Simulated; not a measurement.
# Single-point calculation, with input and output: SiC

- system: SiC (Imm2, 2 atoms in the cell)
- method: DFT LDA, scalar-relativistic, plane waves, PAW, PAW set soft_1, no spin polarisation

The structure derives from an entry of the Crystallography Open Database. Figures and captions count atoms from 1; the log counts them from 0 in places.

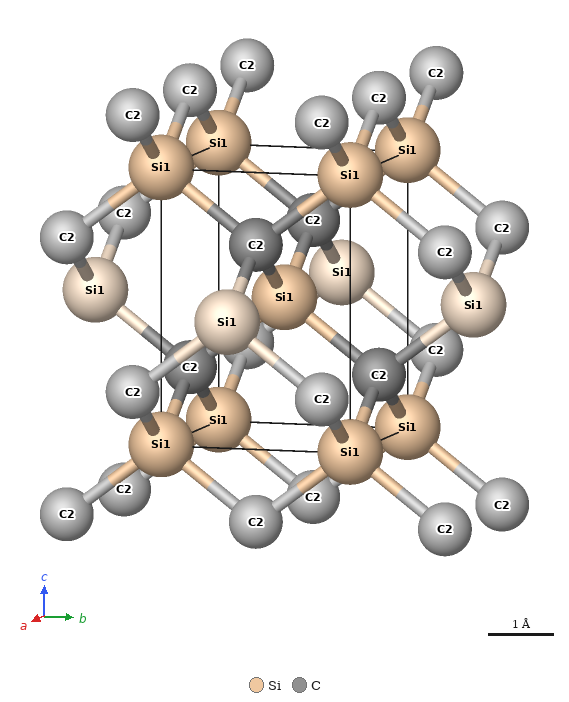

Figure 1. The input geometry (ball-and-stick view of the cell 2 times as large as that of the calculation, set on its symmetry axes, seen slightly off an axis; neighbours outside the cell are drawn fainter; atoms are numbered from 1 in the order of the input).

Input file:
```yaml
crystal:
  lattice:
    - [0.0, 2.164410537, 2.164410537]
    - [2.164410537, 0.0, 2.164410537]
    - [2.164410537, 2.164410537, 0.0]
  atoms:
    - { symbol: Si, position: [0.0047421615, -0.0047421615, 0.0047421615] }
    - { symbol: C, position: [0.7389115306, 0.7610884694, 0.7389115306] }
basis:
  ecutwfc: 520.0
kpoints:
  mp_grid: { grid: [12, 12, 12] }
hamiltonian:
  xc: lda
  pseudopotentials: { kind: paw, paw: { folder: soft_1 } }
scf:
  occupations: { method: gaussian, width: 0.05 }
output:
  forces: true
  stress: true
  eigenvalues: true
  write_density: true
  write_potential: true
  elf: true
  volumetric_format: npy
```

Hardware: 1 thread of Intel Xeon (Granite Rapids), 32 GiB of memory available, shared host.

Launched with:
```bash
dft run input.yaml --threads 1 --pin off --max-ram 2048MiB --backend cpu --events-out ev --progress --plain --runs-dir out
```

Output:
```
Warning: [file] the record states the generating functional pbe (its physics header spells it `PBE`), which answers neither for hamiltonian.xc's functional nor for the lda family's — results may be inconsistent (PPs are generated against a specific XC)
Warning: [file] the record states the generating functional pbe (its physics header spells it `PBE`), which answers neither for hamiltonian.xc's functional nor for the lda family's — results may be inconsistent (PPs are generated against a specific XC)
Engine: dft, x86_64-unknown-linux-gnu
Pseudopotentials: kind: paw
Pseudopotential: Si, paw, valence charge 4, recommended cutoff 420 eV (normal), [file]
Pseudopotential: C, paw, valence charge 4, recommended cutoff 420 eV (normal), [file]
Functional definition: SPW92
  exchange = slater_x
  correlation = pw_c
Crystal: 2 atoms, lattice volume = 20.279 Å³
Basis set: ecut = 520 eV, 537 PW (Γ)
Bands: 8, of which v1, the nominal top of the filled ones, is band 4 counted from 1 (3 counted from 0)
Symmetry: 4 space group operations
Space group: Imm2 (ITA 44), of the structure as read, at distance tolerance 2.7e-5 Å
k-points: 280 of 1728 (time reversal used)
Non-local potential: Si, projectors of the file, l = 0: 2, l = 1: 2, l = 2: 1
Non-local potential: C, projectors of the file, l = 0: 2, l = 1: 2, l = 2: 1
PAW form: soft (Blöchl's): semilocal exchange-correlation on the pseudo side does not see the compensation charge
PAW frozen core: Si, regenerated for the run's functional, and the local potential with it (the file was generated under x = pbe(κ = 0.804, μ = 0.2195149727645171), c = pbe(β = 0.06672455060314922))
PAW frozen core: C, regenerated for the run's functional, and the local potential with it (the file was generated under x = pbe(κ = 0.804, μ = 0.2195149727645171), c = pbe(β = 0.06672455060314922))
PAW one-centre angular grid: Si, 110 points (default); XC on 64 Gauss nodes
PAW one-centre angular grid: C, 110 points (default); XC on 64 Gauss nodes
Initial density: superposition of atomic densities (chi_scale 0.1, normalization cell, long waves kept (reshape's long-wave potential 0.00 eV rms))
Initial wavefunctions: pseudopotential atomic-orbital guess
Functional: x = slater, c = lda
SCF iter   1: F=—  HF=-853.771482 eV  |F-HF|=—  |Δ(HF+E_count)|=         —  Δρ=1.42e-1  dr2=4.94e0  ethr=3.10e-3  ⟨swp⟩=6.3  Hψ=19322  notcnv=0
preconditioner: auto → none  [insulator: Δε(μ)=3.013 eV  Ē_g=14.861 eV  σ=0.050 eV  W_gap=1.00  n_scr=0 (ndim 8)  ℏωp=23.3 eV  f_vac=0.000  D(μ)=0.00/eV (n_scr^D=0)  ε∞_Penn≈3.5]
SCF iter   2: F=—  HF=-852.269963 eV  |F-HF|=—  |Δ(HF+E_count)|=    1.50e0  Δρ=5.08e-2  dr2=3.41e-1  ethr=3.10e-3  ⟨swp⟩=3.0  Hψ=7771  notcnv=0
SCF iter   3: F=—  HF=-852.170336 eV  |F-HF|=—  |Δ(HF+E_count)|=   9.96e-2  Δρ=1.90e-2  dr2=3.80e-2  ethr=3.10e-3  ⟨swp⟩=2.3  Hψ=4697  notcnv=0
SCF iter   4: F=—  HF=-852.161631 eV  |F-HF|=—  |Δ(HF+E_count)|=   8.70e-3  Δρ=1.38e-3  dr2=1.94e-4  ethr=4.75e-4  ⟨swp⟩=2.0  Hψ=3364  notcnv=0
SCF iter   5: F=—  HF=-852.161702 eV  |F-HF|=—  |Δ(HF+E_count)|=   7.06e-5  Δρ=1.70e-4  dr2=1.91e-6  ethr=2.42e-6  ⟨swp⟩=2.3  Hψ=3350  notcnv=0
SCF iter   6: F=—  HF=-852.161704 eV  |F-HF|=—  |Δ(HF+E_count)|=   1.85e-6  Δρ=3.55e-5  dr2=1.34e-7  ethr=1.25e-9  ⟨swp⟩=10.7  Hψ=17026  notcnv=0
SCF iter   7: F=-852.161704 eV  HF=-852.161704 eV  |F-HF|=9.19e-10  |Δ(HF+E_count)|=   4.24e-8  Δρ=6.14e-6  dr2=3.18e-9  ethr=1.25e-9  ⟨swp⟩=7.7  Hψ=10346  notcnv=0
SCF 1 converged in 7 iterations: F = -852.161704 eV  dr2 = 3.18e-9
  greatest PAW one-centre occupation: 0.643 electrons in one spin orbital (limit 2), on the C atom at site 1 (counted from 0), in its partial waves of l = 0
```

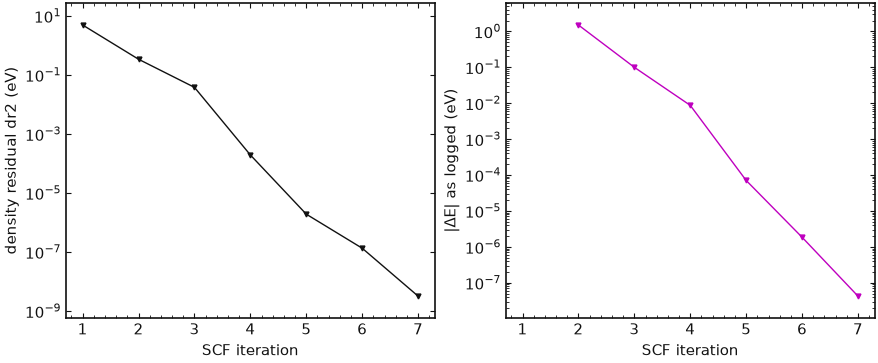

Figure 2. Convergence of the self-consistent field: density residual dr2 and size of the energy change against the SCF iteration. The residual falls at every step.

```
SCF converged after 7 iterations
Free energy (F): -852.161704 eV
Harris-Foulkes:  -852.161704 eV  (|F-HF|=9.19e-10)
Internal energy: -852.161704 eV  (E = F + TS)
E sigma→0 (E₀):  -852.161704 eV
Fermi energy:    10.297965 eV
--- Per-component energies (eV) ---
  E_band       = 28.630252
  E_kinetic    = 134.363044
  E_local      = -96.031967  (includes V_loc(G=0)·N_el)
  E_nonlocal   = 47.472234
  E_hartree    = 31.379244
  E_xc         = -105.221392
  E_vxc        = -109.136469  (∫ρ·V_xc dr)
  E_paw        = -577.678052  (= ΣΔE_a)
  E_vpaw       = -10.794932  (= ΣTr[D̂ρ^β])
  E_aug_tail   = 0.000011  (compensation charges beyond the density's cutoff)
  E_ewald      = -286.591988
  E_core_change = 0.147163  (= ΣΔE_core)
  E_smearing   = -0.000000  (= −TS)
  E_closure    = 0.000000  (closes the sum)
  Σ components = -852.161704   (vs F -852.161704, Δ=0.00e0)
--- Forces (eV/Å), atoms counted from 1 ---
  atom   1  Si    -0.00000000    -1.34150362    -0.00000000
  atom   2  C      0.00000000     1.34151821    -0.00000000
  max |Σ_I F_I| component: 1.46e-5 eV/Å
--- Stress (GPa, compression-positive) ---
        0.925623      -0.000000      -4.741864
       -0.000000       0.003085       0.000000
       -4.741864       0.000000       0.925623
  P = ⅓ Tr σ = 0.6181 GPa (6.181 kbar)
--- Band table (eV; the first three rows and the last of 280) ---
  k-point 0: bands = ["-5.9849", "9.1585", "9.5100", "9.8107", "15.9733", "16.7178", "16.8310", "16.9847"]
  k-point 1: bands = ["-5.8461", "8.5500", "9.3313", "9.7087", "16.1402", "16.8943", "16.9526", "17.2364"]
  k-point 2: bands = ["-5.4334", "6.9741", "9.0628", "9.4587", "15.9504", "17.2245", "17.4913", "17.9829"]
  k-point 279: bands = ["-0.8003", "1.6311", "6.0817", "6.4240", "10.7934", "13.7730", "23.5306", "23.5536"]
```

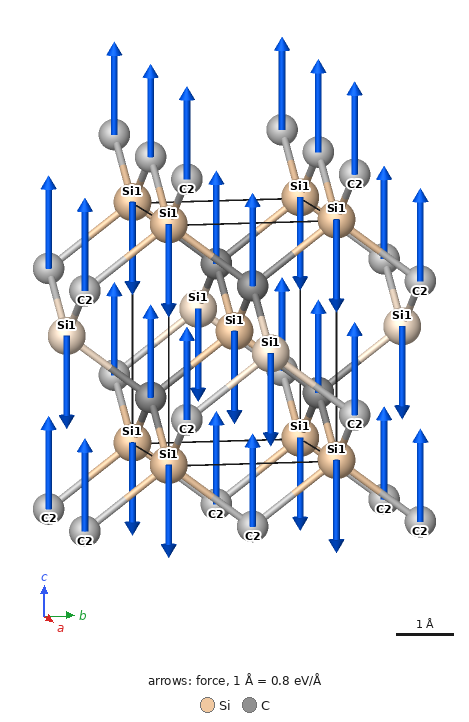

Figure 3. Forces on the atoms as blue arrows (ball-and-stick view of the cell 2 times as large as that of the calculation, set on its symmetry axes, seen slightly off an axis; neighbours outside the cell are drawn fainter; atoms are numbered from 1 in the order of the input). The largest act on C2 (1.34 eV/Å); Si1 (1.34 eV/Å). The geometry is not a stationary point of this energy.

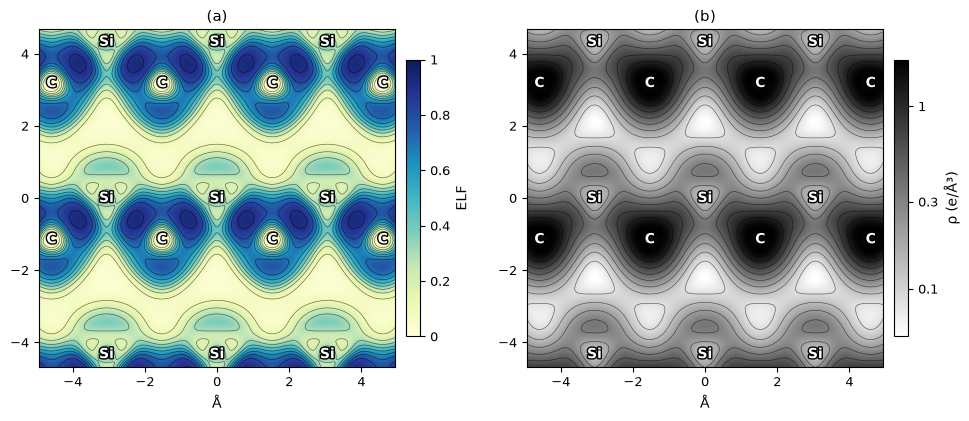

Figure 4. (a) electron localisation function; (b) valence pseudo-density on the (100) plane of the conventional cell. The section cuts through Si and C sites. Si–C (1.91 Å): ρ is about 0.84 e/Å³ halfway; the ELF peaks at about 0.95 between the atoms, which marks a covalent bond. Away from the nuclei the density in this plane falls to 0.05 e/Å³ at its lowest. The fields are those of the smooth PAW valence density.

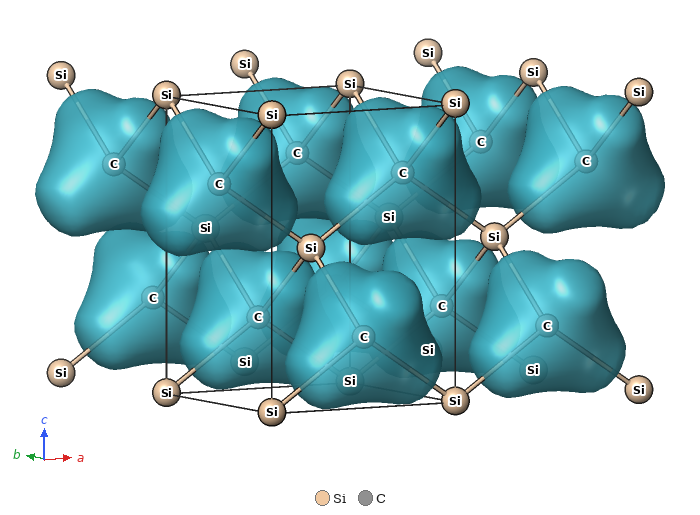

Figure 5. Isosurface of the valence charge density (pseudo) at 0.5 e/Å³ (cyan), seen at an oblique angle. Sticks mark near contacts. The outline is the cell set on symmetry axes. At this value the density breaks into separate islands; it holds about 55 % of the electrons treated as valence. On the grid the lowest density along these lines, outside the cores, is 0.77 e/Å³ (Si–C, 1.84 Å) and 0.65 e/Å³ (Si–C, 1.91 Å).

Key numbers:

```tsv
quantity	value
outcome	converged
space group (tolerance 0.01 Å)	Imm2 (44)
electrons treated	8
free energy	−852.1617 eV
Fermi energy	10.298 eV
gap on the k-point mesh	0.98 eV
pressure	0.62 GPa
largest force (length of the vector)	1.342 eV/Å
wall time	4.6 s
peak memory	0.39 GiB
```

The program warns: the PAW datasets were made with another functional.
